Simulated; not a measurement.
# Rb7Br: from a guess to a relaxed structure, part 3 of 4

Where does this trial cell of Rb7Br go when cell and atoms are let free?

DFT PBE, scalar-relativistic, plane waves, PAW.

### Step 4. Full relaxation

The end of the coarse run is made exact in the group found at a tolerance of 0.06 Å and reduced to its primitive cell.

File input.yaml:

```yaml
crystal:
  lattice:
    - [0.0, 6.6314179297, 6.6314179297]
    - [6.6314179297, 0.0, 6.6314179297]
    - [6.6314179297, 6.6314179297, 0.0]
  atoms:
    - { symbol: Rb, position: [0.5, 0.0, 0.0] }
    - { symbol: Rb, position: [0.0, 0.5, 0.5] }
    - { symbol: Rb, position: [0.0, 0.5, 0.0] }
    - { symbol: Rb, position: [0.5, 0.0, 0.5] }
    - { symbol: Rb, position: [0.0, 0.0, 0.5] }
    - { symbol: Rb, position: [0.5, 0.5, 0.0] }
    - { symbol: Rb, position: [0.5, 0.5, 0.5] }
    - { symbol: Br, position: [0.0, 0.0, 0.0] }
basis:
  ecutwfc: 420
kpoints:
  mp_grid: { grid: [6, 6, 6] }
hamiltonian:
  xc: pbe
scf:
  occupations: { method: gaussian, width: 0.1 }
output:
  forces: true
  stress: true
  eigenvalues: true
  write_density: true
  write_potential: true
  elf: true
  volumetric_format: npy
relax:
  adjacent_minimum: "off"
  f_tol: 0.01
  max_steps: 80
  cell: { stress_tol: 0.05 }
```

On the command line:

```bash
> dft run input.yaml --threads 1 --pin off --max-ram 2560MiB --backend cpu --events-out ev --progress --plain --runs-dir out
```

What it wrote:

```text
Warning: RAYON_NUM_THREADS=1 ignored (pool sized by the plan → 1); use --threads N
Engine: dft, x86_64-unknown-linux-gnu
Pseudopotentials: kind: paw
Pseudopotential: Rb, paw, valence charge 9, recommended cutoff 420 eV (normal), Rb.paw
Pseudopotential: Br, paw, valence charge 7, recommended cutoff 420 eV (normal), Br.paw
Functional definition: PBE
  parameter kappa = 0.804
  parameter beta = 0.06672455060314922
  exchange = pbe_x(kappa = kappa, mu = beta*pi^2/3)
  correlation = pbe_c(beta = beta)
Crystal: 8 atoms, lattice volume = 583.243 Å³
Basis set: ecut = 420 eV, 11527 PW (Γ), exchange–correlation on 128×128×128 points (8 copies of the dense FFT grid, shifted against one another)
Bands: 43, of which v1, the nominal top of the filled ones, is band 35 counted from 1 (34 counted from 0)
Symmetry: 48 space group operations
Space group: Fm-3m (ITA 225), of the structure as read, at distance tolerance 8.4e-5 Å
k-points: 16 of 216
Non-local potential: Rb, projectors of the file, l = 0: 3, l = 1: 2, l = 2: 2
Non-local potential: Br, projectors of the file, l = 0: 2, l = 1: 2, l = 2: 2
PAW form: soft (Blöchl's): semilocal exchange-correlation on the pseudo side does not see the compensation charge
PAW one-centre angular grid: Rb, 110 points (default); XC on 64 Gauss nodes
PAW one-centre angular grid: Br, 110 points (default); XC on 64 Gauss nodes
Initial density: superposition of atomic densities (neutral atoms: chi_scale 0, normalization atom), corrected by the library's trained network
Initial wavefunctions: pseudopotential atomic-orbital guess
Functional: x = pbe(κ = 0.804, μ = 0.2195149727645171), c = pbe(β = 0.06672455060314922)
SCF iter   1: F=—  HF=-25656.714327 eV  |F-HF|=—  |Δ(HF+E_count)|=         —  Δρ=1.43e-3  dr2=7.23e-2  ethr=1.77e-3  ⟨swp⟩=14.4  Hψ=3570  notcnv=0
preconditioner: auto → Kerker (q_TF=auto, 1.916 Å⁻¹)  [metal: Δε(μ)=0.064 eV  Ē_g=2.784 eV  σ=0.100 eV  W_gap=0.35  n_scr=64 (ndim 8)  ℏωp=5.3 eV  f_vac=0.000  D(μ)=4.85/eV (n_scr^D=14)]
SCF iter   2: F=—  HF=-25656.713216 eV  |F-HF|=—  |Δ(HF+E_count)|=   1.11e-3  Δρ=9.93e-4  dr2=4.67e-2  ethr=1.03e-4  ⟨swp⟩=1.4  Hψ=877  notcnv=0
SCF iter   3: F=—  HF=-25656.707849 eV  |F-HF|=—  |Δ(HF+E_count)|=   5.37e-3  Δρ=4.81e-4  dr2=1.32e-2  ethr=6.67e-5  ⟨swp⟩=2.0  Hψ=753  notcnv=0  defer=3
SCF iter   4: F=—  HF=-25656.704495 eV  |F-HF|=—  |Δ(HF+E_count)|=   3.35e-3  Δρ=1.83e-4  dr2=1.26e-3  ethr=1.89e-5  ⟨swp⟩=2.0  Hψ=762  notcnv=0  defer=6
SCF iter   5: F=—  HF=-25656.704444 eV  |F-HF|=—  |Δ(HF+E_count)|=   5.13e-5  Δρ=9.62e-5  dr2=1.97e-4  ethr=1.80e-6  ⟨swp⟩=2.3  Hψ=993  notcnv=0  defer=3
SCF iter   6: F=—  HF=-25656.704419 eV  |F-HF|=—  |Δ(HF+E_count)|=   2.47e-5  Δρ=2.16e-5  dr2=6.66e-6  ethr=2.82e-7  ⟨swp⟩=2.0  Hψ=1127  notcnv=0  defer=3
SCF iter   7: F=—  HF=-25656.704672 eV  |F-HF|=—  |Δ(HF+E_count)|=   2.53e-4  Δρ=5.47e-6  dr2=4.60e-7  ethr=9.52e-9  ⟨swp⟩=3.0  Hψ=1027  notcnv=0  defer=7
SCF iter   8: F=-25656.704673 eV  HF=-25656.704673 eV  |F-HF|=9.94e-9  |Δ(HF+E_count)|=   4.85e-7  Δρ=1.73e-6  dr2=6.12e-8  ethr=1.43e-10  ⟨swp⟩=20.8  Hψ=5939  notcnv=0
SCF 1 converged in 8 iterations: F = -25656.704673 eV  dr2 = 6.12e-8
relax step   1: F+E_penalty+E_count = -25656.70467269 eV  Δ(F+E_penalty+E_count) = +0.000e0 eV  max|allowed force component| = 2.167e-29 eV/Å  Δτ_max = 0.0000 Å  P = +0.253 GPa  Ω = 583.243 Å³  (8 SCF iters, dr2 threshold 1.00e-7 eV, accepted)
Crystal: 8 atoms, lattice volume = 588.860 Å³
Basis set: ecut = 420 eV, 11575 PW (Γ), exchange–correlation on 128×128×128 points (8 copies of the dense FFT grid, shifted against one another)
Initial density: handed on by an earlier stage of this run
Initial wavefunctions: those handed on with the density
iter 1 solved again at ethr=1.67e-6 eV; its pass at ethr=3.10e-3 eV (dr2=1.17e-3 eV) is discarded
SCF iter   1: F=—  HF=-25656.713005 eV  |F-HF|=—  |Δ(HF+E_count)|=         —  Δρ=1.99e-4  dr2=1.15e-3  ethr=1.67e-6  ⟨swp⟩=2.0  Hψ=3168  notcnv=0
preconditioner: auto → Kerker (q_TF=auto, 1.913 Å⁻¹)  [metal: Δε(μ)=0.076 eV  Ē_g=2.927 eV  σ=0.100 eV  W_gap=0.41  n_scr=64 (ndim 8)  ℏωp=5.3 eV  f_vac=0.000  D(μ)=5.19/eV (n_scr^D=14)]
SCF iter   2: F=—  HF=-25656.712805 eV  |F-HF|=—  |Δ(HF+E_count)|=   1.99e-4  Δρ=1.05e-4  dr2=5.18e-4  ethr=1.64e-6  ⟨swp⟩=2.0  Hψ=736  notcnv=0
SCF iter   3: F=—  HF=-25656.712663 eV  |F-HF|=—  |Δ(HF+E_count)|=   1.42e-4  Δρ=4.85e-5  dr2=1.44e-4  ethr=7.40e-7  ⟨swp⟩=2.0  Hψ=769  notcnv=0
SCF iter   4: F=—  HF=-25656.712840 eV  |F-HF|=—  |Δ(HF+E_count)|=   1.77e-4  Δρ=2.44e-5  dr2=1.33e-5  ethr=2.06e-7  ⟨swp⟩=2.0  Hψ=786  notcnv=0
SCF iter   5: F=—  HF=-25656.712842 eV  |F-HF|=—  |Δ(HF+E_count)|=   2.61e-6  Δρ=6.81e-6  dr2=9.06e-7  ethr=1.90e-8  ⟨swp⟩=2.0  Hψ=1150  notcnv=0
SCF iter   6: F=-25656.712843 eV  HF=-25656.712843 eV  |F-HF|=3.73e-8  |Δ(HF+E_count)|=   7.99e-7  Δρ=2.03e-6  dr2=9.19e-8  ethr=2.29e-10  ⟨swp⟩=14.1  Hψ=5727  notcnv=0
SCF 2 converged in 6 iterations: F = -25656.712843 eV  dr2 = 9.19e-8
relax step   2: F+E_penalty+E_count = -25656.71284318 eV  Δ(F+E_penalty+E_count) = -8.170e-3 eV  max|allowed force component| = 1.506e-29 eV/Å  Δτ_max = 0.0000 Å  P = +0.215 GPa  Ω = 588.860 Å³  energy of the carried Pulay correction = -2.244e-5 eV  (6 SCF iters, dr2 threshold 1.60e-7 eV, accepted)
Crystal: 8 atoms, lattice volume = 622.168 Å³
Basis set: ecut = 420 eV, 12051 PW (Γ), exchange–correlation on 128×128×128 points (8 copies of the dense FFT grid, shifted against one another)
iter 1 solved again at ethr=5.28e-5 eV; its pass at ethr=3.10e-3 eV (dr2=3.69e-2 eV) is discarded
SCF iter   1: F=—  HF=-25656.749007 eV  |F-HF|=—  |Δ(HF+E_count)|=         —  Δρ=1.09e-3  dr2=3.70e-2  ethr=5.28e-5  ⟨swp⟩=2.6  Hψ=3647  notcnv=0
preconditioner: auto → Kerker (q_TF=auto, 1.896 Å⁻¹)  [metal: Δε(μ)=0.059 eV  Ē_g=2.942 eV  σ=0.100 eV  W_gap=0.32  n_scr=64 (ndim 8)  ℏωp=5.2 eV  f_vac=0.000  D(μ)=5.55/eV (n_scr^D=14)]
SCF iter   2: F=—  HF=-25656.742585 eV  |F-HF|=—  |Δ(HF+E_count)|=   6.42e-3  Δρ=5.87e-4  dr2=1.74e-2  ethr=5.28e-5  ⟨swp⟩=2.0  Hψ=736  notcnv=0
SCF iter   3: F=—  HF=-25656.737487 eV  |F-HF|=—  |Δ(HF+E_count)|=   5.10e-3  Δρ=2.74e-4  dr2=4.71e-3  ethr=2.49e-5  ⟨swp⟩=2.0  Hψ=775  notcnv=0
SCF iter   4: F=—  HF=-25656.735554 eV  |F-HF|=—  |Δ(HF+E_count)|=   1.93e-3  Δρ=1.32e-4  dr2=4.38e-4  ethr=6.73e-6  ⟨swp⟩=1.9  Hψ=794  notcnv=0
SCF iter   5: F=—  HF=-25656.735671 eV  |F-HF|=—  |Δ(HF+E_count)|=   1.17e-4  Δρ=3.74e-5  dr2=2.66e-5  ethr=6.25e-7  ⟨swp⟩=2.1  Hψ=837  notcnv=0
SCF iter   6: F=—  HF=-25656.735949 eV  |F-HF|=—  |Δ(HF+E_count)|=   2.79e-4  Δρ=1.24e-5  dr2=2.79e-6  ethr=3.80e-8  ⟨swp⟩=2.1  Hψ=1138  notcnv=0
SCF iter   7: F=—  HF=-25656.735952 eV  |F-HF|=—  |Δ(HF+E_count)|=   3.02e-6  Δρ=3.95e-6  dr2=3.79e-7  ethr=3.98e-9  ⟨swp⟩=2.0  Hψ=1144  notcnv=0
SCF iter   8: F=-25656.735952 eV  HF=-25656.735952 eV  |F-HF|=6.60e-9  |Δ(HF+E_count)|=   1.25e-7  Δρ=1.60e-6  dr2=6.28e-8  ethr=1.64e-10  ⟨swp⟩=15.8  Hψ=5537  notcnv=0
SCF 3 converged in 8 iterations: F = -25656.735952 eV  dr2 = 6.28e-8
relax step   3: F+E_penalty+E_count = -25656.73595226 eV  Δ(F+E_penalty+E_count) = -2.311e-2 eV  max|allowed force component| = 1.718e-29 eV/Å  Δτ_max = 0.0000 Å  P = +0.018 GPa  Ω = 622.168 Å³  energy of the carried Pulay correction = -1.512e-4 eV  (8 SCF iters, dr2 threshold 1.15e-7 eV, accepted)
Basis set: ecut = 420 eV, 12051 PW (Γ), exchange–correlation on 144×144×144 points (8 copies of the dense FFT grid, shifted against one another)
Initial wavefunctions: pseudopotential atomic-orbital guess (no wavefunctions were taken with the density)
iter 1 solved again at ethr=1.58e-8 eV; its pass at ethr=3.10e-3 eV (dr2=1.10e-5 eV) is discarded
SCF iter   1: F=—  HF=-25656.735845 eV  |F-HF|=—  |Δ(HF+E_count)|=         —  Δρ=8.80e-6  dr2=1.15e-7  ethr=1.58e-8  ⟨swp⟩=7.8  Hψ=6581  notcnv=0
preconditioner: auto → Kerker (q_TF=auto, 1.896 Å⁻¹)  [metal: Δε(μ)=0.073 eV  Ē_g=2.813 eV  σ=0.100 eV  W_gap=0.39  n_scr=64 (ndim 8)  ℏωp=5.2 eV  f_vac=0.000  D(μ)=5.41/eV (n_scr^D=14)]
SCF iter   2: F=—  HF=-25656.736082 eV  |F-HF|=—  |Δ(HF+E_count)|=   2.38e-4  Δρ=4.75e-6  dr2=5.53e-8  ethr=1.65e-10  ⟨swp⟩=2.7  Hψ=1385  notcnv=0
SCF iter   3: F=—  HF=-25656.736082 eV  |F-HF|=—  |Δ(HF+E_count)|=   2.58e-7  Δρ=7.15e-7  dr2=9.74e-9  ethr=7.90e-11  ⟨swp⟩=2.0  Hψ=1134  notcnv=0
SCF iter   4: F=—  HF=-25656.736082 eV  |F-HF|=—  |Δ(HF+E_count)|=   1.44e-9  Δρ=3.26e-7  dr2=2.75e-9  ethr=1.39e-11  ⟨swp⟩=2.0  Hψ=735  notcnv=0
SCF iter   5: F=—  HF=-25656.736082 eV  |F-HF|=—  |Δ(HF+E_count)|=  2.69e-10  Δρ=1.27e-7  dr2=2.81e-10  ethr=3.93e-12  ⟨swp⟩=2.0  Hψ=839  notcnv=0
SCF iter   6: F=-25656.736082 eV  HF=-25656.736082 eV  |F-HF|=2.55e-11  |Δ(HF+E_count)|=  1.09e-11  Δρ=4.57e-8  dr2=7.87e-11  ethr=1.00e-12  ⟨swp⟩=13.2  Hψ=4165  notcnv=0
SCF 4 converged in 6 iterations: F = -25656.736082 eV  dr2 = 7.87e-11
relax step   4: F+E_penalty+E_count = -25656.73608231 eV  Δ(F+E_penalty+E_count) = -1.301e-4 eV  max|allowed force component| = 1.049e-29 eV/Å  Δτ_max = 0.0000 Å  P = +0.017 GPa  Ω = 622.168 Å³  stress off target by 1.74e-2 GPa  SCF on the basis re-selected at this cell (its energy is not comparable with the rows above)  (6 SCF iters)
basis re-selected at this cell: Δ(F+E_penalty+E_count) = -1.301e-4 eV, ΔP = -0.000 GPa vs the last step (what re-selecting the basis moved, of the pressure what is left beyond the Pulay correction that the steps carried, after the strain that the cell walked since its last selection, with what the two solves' SCF thresholds leave and, on support functions, any second-order correction that the steps lacked; it is no measure of the basis error at this ecutwfc). The dense FFT grid was sized anew with the basis: this SCF ran on 72×72×72 points, the steps before it on 64×64×64, so part of this shift can come from that change (see relax.cell in the input reference). This SCF's stress stands 1.74e-2 GPa from its target on what of the cell is left free (relax.cell.stress_tol is 5.00e-2 GPa) and its largest allowed force component is 1.05e-29 eV/Å (relax.f_tol is 1.00e-2 eV/Å): within both
SCF converged after 6 iterations
Free energy (F): -25656.736082 eV
Harris-Foulkes:  -25656.736082 eV  (|F-HF|=2.55e-11)
Internal energy: -25656.709040 eV  (E = F + TS)
E sigma→0 (E₀):  -25656.722561 eV
Entropy (-TS):   -0.027042 eV (-3.380 meV/atom)
Fermi energy:    2.367779 eV
--- Per-component energies (eV) ---
  E_band       = -839.798923
  E_kinetic    = 1468.955600
  E_local      = -5080.306141  (includes V_loc(G=0)·N_el)
  E_nonlocal   = 1285.298456
  E_hartree    = 1403.984007
  E_xc         = -1170.500935
  E_vxc        = -1051.204644  (∫ρ·V_xc dr)
  E_paw        = -20572.858973  (= ΣΔE_a)
  E_vpaw       = -270.510310  (= ΣTr[D̂ρ^β])
  E_aug_tail   = -0.000007  (compensation charges beyond the density's cutoff)
  E_ewald      = -2991.281047
  E_smearing   = -0.027042  (= −TS)
  E_closure    = -0.000000  (closes the sum)
  Σ components = -25656.736082   (vs F -25656.736082, Δ=0.00e0)
--- Forces (eV/Å), atoms counted from 1 ---
  atom   1  Rb     0.00000000    -0.00000000     0.00000000
  atom   2  Rb     0.00000000    -0.00000000     0.00000000
  atom   3  Rb     0.00000000     0.00000000    -0.00000000
  atom   4  Rb     0.00000000    -0.00000000     0.00000000
  atom   5  Rb     0.00000000    -0.00000000     0.00000000
  atom   6  Rb     0.00000000    -0.00000000     0.00000000
  atom   7  Rb     0.00000000     0.00000000     0.00000000
  atom   8  Br     0.00000000    -0.00000000    -0.00000000
  max |Σ_I F_I| component: 5.16e-29 eV/Å
--- Stress (GPa, compression-positive) ---
        0.017400       0.000000       0.000000
        0.000000       0.017400       0.000000
        0.000000       0.000000       0.017400
  P = ⅓ Tr σ = 0.0174 GPa (0.174 kbar)
--- Band table (eV; the first three rows and the last of 16) ---
  k-point 0: bands = ["-26.6524", "-26.6470", "-26.6470", "-26.6470", "-26.6444", "-26.6444", "-26.4604", "-12.1512", "-10.8160", "-10.8033", "-10.8033", "-10.8033", "-10.7834", "-10.7834", "-10.7834", "-10.7300", "-10.7300", "-10.7300", "-10.6949", "-10.6949", "-10.6949", "-10.6839", "-10.6839", "-10.6839", "-10.6788", "-10.6788", "-10.5488", "-10.5488", "-10.5488", "-0.4323", "-0.4323", "-0.4323", "0.4233", "2.5982", "2.5982", "2.5982", "2.6994", "3.1075", "3.2290", "3.2290", "3.4563", "3.4563", "3.4563"]
  k-point 1: bands = ["-26.6520", "-26.6474", "-26.6468", "-26.6468", "-26.6446", "-26.6446", "-26.4604", "-12.1514", "-10.8105", "-10.7990", "-10.7984", "-10.7984", "-10.7819", "-10.7789", "-10.7789", "-10.7322", "-10.7322", "-10.7277", "-10.6987", "-10.6987", "-10.6972", "-10.6915", "-10.6845", "-10.6845", "-10.6812", "-10.6812", "-10.5529", "-10.5496", "-10.5496", "-0.4517", "-0.4359", "-0.4359", "0.5255", "2.2783", "2.6420", "2.6420", "2.6594", "3.1397", "3.1397", "3.2543", "3.6010", "3.6010", "3.6357"]
  k-point 2: bands = ["-26.6510", "-26.6483", "-26.6464", "-26.6464", "-26.6451", "-26.6451", "-26.4604", "-12.1518", "-10.8010", "-10.7916", "-10.7866", "-10.7866", "-10.7701", "-10.7676", "-10.7676", "-10.7369", "-10.7369", "-10.7215", "-10.7127", "-10.7123", "-10.7123", "-10.7035", "-10.6855", "-10.6855", "-10.6840", "-10.6840", "-10.5614", "-10.5513", "-10.5513", "-0.4853", "-0.4429", "-0.4429", "0.8034", "1.7563", "2.6147", "2.7287", "2.7287", "3.0633", "3.0633", "3.3514", "3.8289", "3.8289", "3.9277"]
  k-point 15: bands = ["-26.6493", "-26.6483", "-26.6471", "-26.6470", "-26.6457", "-26.6448", "-26.4604", "-12.1522", "-10.7793", "-10.7713", "-10.7698", "-10.7642", "-10.7640", "-10.7504", "-10.7478", "-10.7470", "-10.7400", "-10.7390", "-10.7354", "-10.7305", "-10.7164", "-10.7111", "-10.7008", "-10.6981", "-10.6890", "-10.6819", "-10.5632", "-10.5582", "-10.5557", "-0.4870", "-0.4693", "-0.4618", "1.4757", "1.5351", "1.8035", "2.2128", "2.8510", "3.3606", "3.3991", "3.7959", "4.0181", "4.0207", "4.2473"]
--- Relaxed structure (3 steps of the walk, 3 accepted, 1 SCFs on fresh bases) ---
  F+E_penalty+E_count = -25656.73608231 eV   max|allowed force component| = 1.049e-29 eV/Å   (the final SCF, on the basis selected at the relaxed cell)
  cell:  # Å, volume = 622.1680 Å³
    - [5.453640378958561e-35, 6.7757789830175055, 6.7757789830175055]
    - [6.7757789830175055, 1.3650023984999204e-33, 6.7757789830175055]
    - [6.7757789830175055, 6.7757789830175055, 5.596947717383751e-34]
  atoms:
    - { symbol: Rb, position: [0.5, 0.0, 0.0] }
    - { symbol: Rb, position: [0.0, 0.5, 0.5] }
    - { symbol: Rb, position: [0.0, 0.5, 0.0] }
    - { symbol: Rb, position: [0.5, 0.0, 0.5] }
    - { symbol: Rb, position: [2.0652932709019578e-35, 2.0652932709019578e-35, 0.5] }
    - { symbol: Rb, position: [0.5, 0.5, 0.0] }
    - { symbol: Rb, position: [0.5, 0.5, 0.5] }
    - { symbol: Br, position: [-2.6352859780344938e-36, 2.526565659703932e-36, 2.408391400318595e-36] }
```

It took 3.7 min on 1 thread of Intel Xeon at 2.50GHz (Skylake/Cascade Lake), shared host; peak memory 0.91 GiB.

Relaxation path:

| step | energy from step 1 (eV/cell) | largest force component (eV/Å) | pressure (GPa) | volume (Å³) |
| --- | --- | --- | --- | --- |
| 1 | 0.0000 | 0.0000 | 0.25 | 583.24 |
| 2 | -0.0082 | 0.0000 | 0.21 | 588.86 |
| 3 | -0.0313 | 0.0000 | 0.02 | 622.17 |
| 4 | -0.0314 | 0.0000 | 0.02 | 622.17 |

Step 1 is the start. Step 4 repeats the geometry before it on a plane-wave basis chosen anew for that cell, so its energy need not be comparable with the rows above.

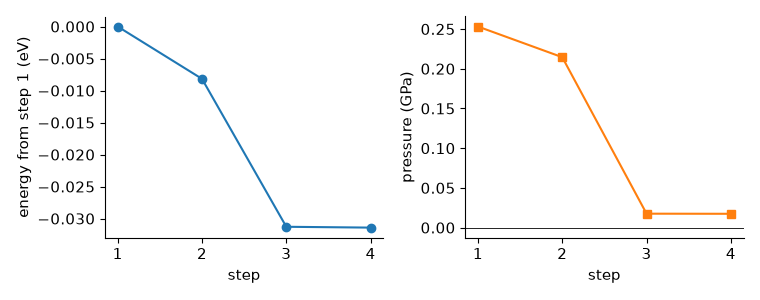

Energy and pressure along the relaxation.

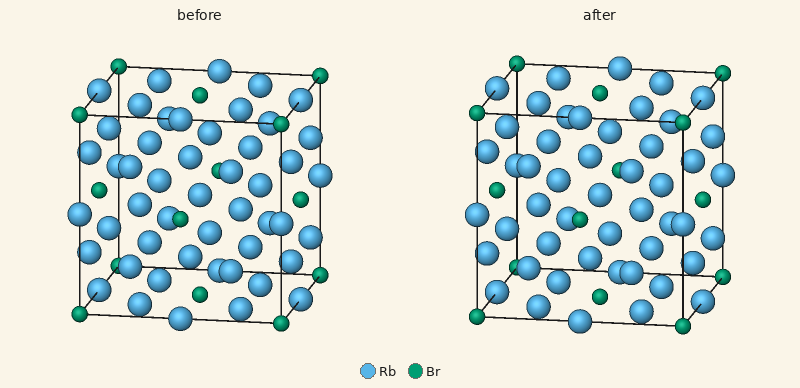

Before and after, at one scale.

Lengths and angles in the start's conventional setting:

|  | before | after | change |
| --- | --- | --- | --- |
| a (Å) | 13.263 | 13.552 | +2.2 % |
| b (Å) | 13.263 | 13.552 | +2.2 % |
| c (Å) | 13.263 | 13.552 | +2.2 % |
| volume (Å³/atom) | 72.91 | 77.77 | +6.7 % |
| shortest distance (Å) | 4.689 | 4.791 | +2.2 % |
| space group (0.01 Å) | Fm-3m | Fm-3m | same |

Forces and stress were held to the start's 48 operations: a distortion of lower symmetry was not tested.

Axes a, b and c in the maps are those of this run's conventional cell (a, b, c = 13.552, 13.552, 13.552 Å).

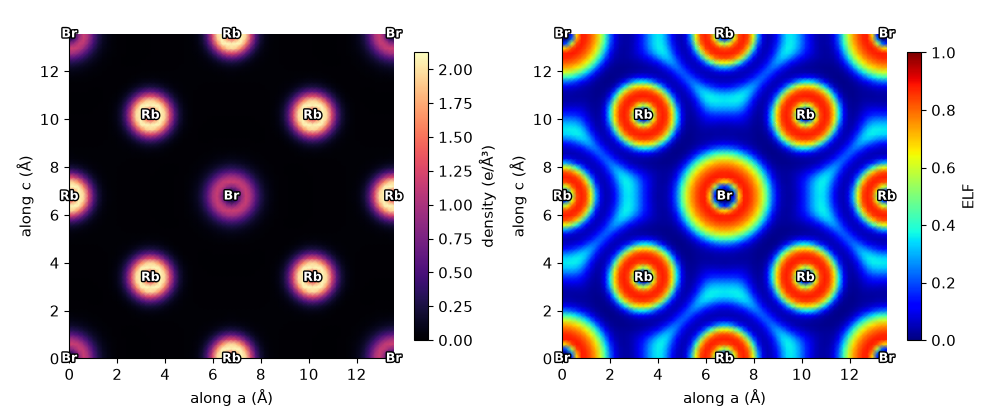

Density (left) and ELF (right) in a lattice plane of the grid's cell (edges 13.55 and 13.55 Å, at 0.000 of the third edge), which holds Rb and Br. Only atoms in the plane are labelled. Both are smooth fields of the valence electrons: close to the nuclei they are not physical.

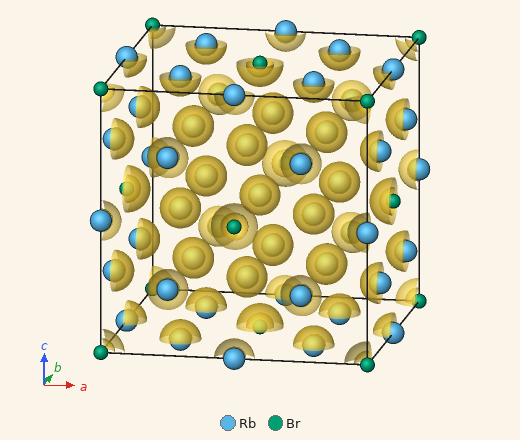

Surface of ELF = 0.82, drawn in one cell.

Maxima of ELF outside the ion cores: 0.88 in the shell around Br, 0.9 Å from Br.

(Part 3 of 4 ends here.)
